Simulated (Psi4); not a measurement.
**C4H5N ((Z)-2-Butenenitrile): PBE0/6-31G(d) (spherical functions)**

What is the vertical singlet–triplet gap of C4H5N ((Z)-2-Butenenitrile) at PBE0/6-31G* (spherical functions)? 

Program for the calculation: Psi4 1.11.

1 further run of the same task is left out (set aside as unsound or not needed). Runs told in other sessions of the task aren't counted.

**What was measured.**

NIST CCCBDB quotes, for the gas: dipole moment 4.08 D.

The results are compared with them further down.

## 1. The structure to begin with

The species is C4H5N (10 atoms), meant as a singlet with charge 0. As SMILES, `C/C=C\C#N`. Geometry: relaxed at PBE0-D4/def2-TZVP.

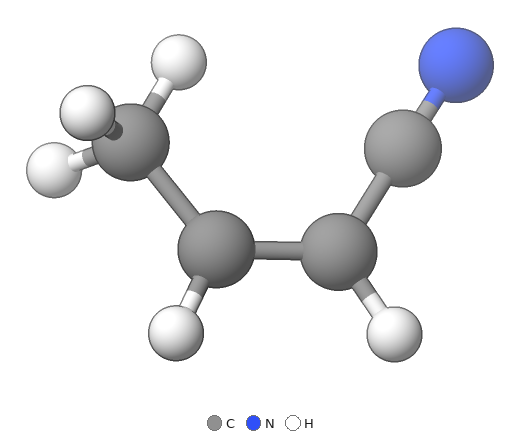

The structure, seen from a chosen angle (carbon grey, nitrogen blue, hydrogen white).

## 2. The energy at PBE0/6-31G(d) (spherical functions)

The input, c4h5n.py:

```python
import psi4

psi4.set_memory(2200000000)
psi4.set_num_threads(1)
psi4.core.set_output_file('run.log', False)

molecule = psi4.geometry("""
0 1
C
C 1 1.482328
C 2 1.334918 1 125.92165
C 3 1.421792 2 122.78213 1 0.00115
N 4 1.152641 2 153.01274 3 179.9997
H 1 1.09025 2 112.09218 3 -0.03237
H 1 1.094379 6 108.75179 2 -122.20939
H 1 1.094379 6 108.75359 7 -115.57662
H 2 1.086628 3 117.07926 4 179.9989
H 3 1.083915 2 121.09438 9 -0.00034
symmetry c1
no_reorient
no_com
""")

psi4.set_options({
    'puream': True,
    'e_convergence': 1e-09,
    'd_convergence': 1e-08,
    'scf_type': 'pk',
    'dft_radial_points': 99,
    'dft_spherical_points': 590,
})

E, wfn = psi4.energy('pbe0/6-31G*', molecule=molecule, return_wfn=True)
psi4.oeprop(wfn, 'WIBERG_LOWDIN_INDICES', 'MAYER_INDICES', 'QUADRUPOLE', title='PBE0')
print(f'pbe0/6-31G* energy: {E:.10f} Eh')
```

The run is started by

```
$ python c4h5n.py
```

run.log:

```text
[...]
  Running in c1 symmetry.
[...]
  Nuclear repulsion =  142.540547275758456
[...]
  Multiplicity = 1
[...]
  Nalpha       = 18
  Nbeta        = 18
[...]
    Number of basis functions: 80
[...]
   @RKS iter   1:  -209.64685964014234   -5.16572e-01   8.47594e-03 ADIIS/DIIS
[...]
   @RKS iter  12:  -209.89069480202676   -1.19371e-12   3.40192e-09 DIIS
[...]
    Orbital Energies [Eh]
    ---------------------
    Doubly Occupied:
       1A    -14.393138     2A    -10.274077     3A    -10.271995
       4A    -10.268048     5A    -10.239865     6A     -0.931213
       7A     -0.854036     8A     -0.752436     9A     -0.642151
      10A     -0.531148    11A     -0.501782    12A     -0.449879
      13A     -0.416111    14A     -0.402385    15A     -0.381402
      16A     -0.368098    17A     -0.342731    18A     -0.283915
[...]
  @RKS Final Energy:  -209.89069480202676
   => Energetics <=
    Nuclear Repulsion Energy =            142.5405472757584562
    One-Electron Energy =                -563.8835886210711124
    Two-Electron Energy =                 234.3529201082196209
    DFT Exchange-Correlation Energy =     -22.9005735649337083
    Empirical Dispersion Energy =           0.0000000000000000
    VV10 Nonlocal Energy =                  0.0000000000000000
    Total Energy =                       -209.8906948020267578
[...]
 Multipole Moments:
 ------------------------------------------------------------------------------------
     Multipole            Electronic (a.u.)      Nuclear  (a.u.)        Total (a.u.)
 ------------------------------------------------------------------------------------
 L = 1.  Multiply by 2.5417464519 to convert [e a0] to [Debye]
 Dipole X            :          0.0001188           -0.0001943           -0.0000755
 Dipole Y            :         -4.7421417            6.3737726            1.6316309
 Dipole Z            :          2.5079608           -2.3263557            0.1816051
 Magnitude           :                                                    1.6417064
 L = 2.  Multiply by 1.3450342976 to convert [e a0^2] to [Debye ang]
 Quadrupole XX       :        -28.0535176            5.4905097          -22.5630079
 Quadrupole XY       :          0.0035444           -0.0036389           -0.0000946
[...]
```

The script printed:

```text
pbe0/6-31G* energy: -209.8906948020 Eh
```

Wall time 13 s (1 thread of Intel Xeon 6975P-C (Granite Rapids), shared host); peak memory 1.4 GiB.

## 3. The triplet, same level

The input, c4h5n.xyz:

```xyz
10
C4H5N
C     -0.874350    -0.903410     0.329390
C      0.499540    -0.370780     0.490720
C      1.000340     0.703190    -0.123930
C      0.245920     1.488860    -1.037750
N     -0.355550     2.133460    -1.780250
H     -1.464900    -0.309790    -0.368830
H     -0.841030    -1.937140    -0.028320
H     -1.388710    -0.925420     1.295110
H      1.158350    -0.903380     1.171210
H      2.020400     1.024390     0.052650
```

The input, job.py:

```python
import psi4

psi4.set_memory('2200 MB')
psi4.set_num_threads(1)
psi4.set_output_file('output.dat', False)

with open('c4h5n.xyz') as f:
    atoms = ''.join(f.readlines()[2:])
geom = psi4.geometry('0 3\n' + atoms + 'symmetry c1\nno_reorient\nno_com')

options = {'basis': '6-31G*', 'reference': 'uks', 'puream': True, 'e_convergence': 1e-09, 'd_convergence': 1e-08, 'scf_type': 'pk', 'dft_radial_points': 99, 'dft_spherical_points': 590, 'maxiter': 100}
psi4.set_options(options)

result, w = psi4.energy('pbe0', return_wfn=True)
print(f'total energy {result:.8f} hartree = {result * 27.211386:.5f} eV')
```

The run is started by

```
$ python job.py
```

output.dat:

```text
[...]
  Running in c1 symmetry.
[...]
  Nuclear repulsion =  142.540530378907960
[...]
  Multiplicity = 3
[...]
  Nalpha       = 19
  Nbeta        = 17
[...]
    Number of basis functions: 80
[...]
   @UKS iter   1:  -209.50738899182963   -3.77102e-01   8.27281e-03 DIIS/ADIIS
[...]
   @UKS iter  18:  -209.75330937851430   -1.19371e-12   4.15872e-09 DIIS
[...]
   @S^2 Observed:                2.019774097E+00
[...]
    Orbital Energies [Eh]
    ---------------------
    Alpha Occupied:
       1A    -14.404571     2A    -10.291657     3A    -10.270568
       4A    -10.253114     5A    -10.234435     6A     -0.950348
       7A     -0.876888     8A     -0.756086     9A     -0.651329
      10A     -0.541977    11A     -0.503433    12A     -0.461993
      13A     -0.416778    14A     -0.409678    15A     -0.400924
      16A     -0.379066    17A     -0.352879    18A     -0.334582
      19A     -0.148117
    Alpha Virtual:
      20A      0.036351    21A      0.099717    22A      0.118026
      23A      0.134433    24A      0.153595    25A      0.174206
[...]
  @UKS Final Energy:  -209.75330937851430
   => Energetics <=
    Nuclear Repulsion Energy =            142.5405303789079596
    One-Electron Energy =                -563.6683938482902931
    Two-Electron Energy =                 234.3098841309213469
    DFT Exchange-Correlation Energy =     -22.9353300400533513
    Empirical Dispersion Energy =           0.0000000000000000
    VV10 Nonlocal Energy =                  0.0000000000000000
    Total Energy =                       -209.7533093785143024
  UHF NO Occupations:
  HONO-2 :   17  A 1.9935850
  HONO-1 :   18  A 1.0000000
[...]
 Multipole Moments:
 ------------------------------------------------------------------------------------
     Multipole            Electronic (a.u.)      Nuclear  (a.u.)        Total (a.u.)
 ------------------------------------------------------------------------------------
 L = 1.  Multiply by 2.5417464519 to convert [e a0] to [Debye]
 Dipole X            :         -3.6306661            4.2026753            0.5720092
 Dipole Y            :        -33.8171423           32.8624129           -0.9547294
 Dipole Z            :         24.3800982          -23.4124784            0.9676199
 Magnitude           :                                                    1.4747851
[...]
```

The script printed:

```text
total energy -209.75330938 hartree = -5707.67827 eV
```

Wall time 25 s (1 thread of Intel Xeon 6975P-C (Granite Rapids), shared host); peak memory 1.4 GiB.

## 4. Outcome

At PBE0/6-31G* (spherical functions):

```
                                        quantity          value
                           singlet: total energy  -209.89069 Eh
                          singlet: dipole moment         4.17 D
                            singlet: HOMO energy       -7.73 eV
                            singlet: LUMO energy       -1.00 eV
                          singlet: HOMO–LUMO gap        6.73 eV
                           triplet: total energy  -209.75331 Eh
                          triplet: dipole moment         3.75 D
     triplet: HOMO energy (highest over α and β)       -4.03 eV
                                   triplet: ⟨S²⟩          2.020
vertical energy of the triplet above the singlet       3.738 eV
```

In words: At this shape the triplet lies 3.74 eV (86 kcal/mol) above the singlet. With no_com the log's rotational constants are taken about the origin, not the centre of mass, so they aren't the molecule's. At PBE0/6-31G*: The measured dipole moment is 4.08 D (NIST CCCBDB); the computed value is 0.09 D (2.3 %) too high.
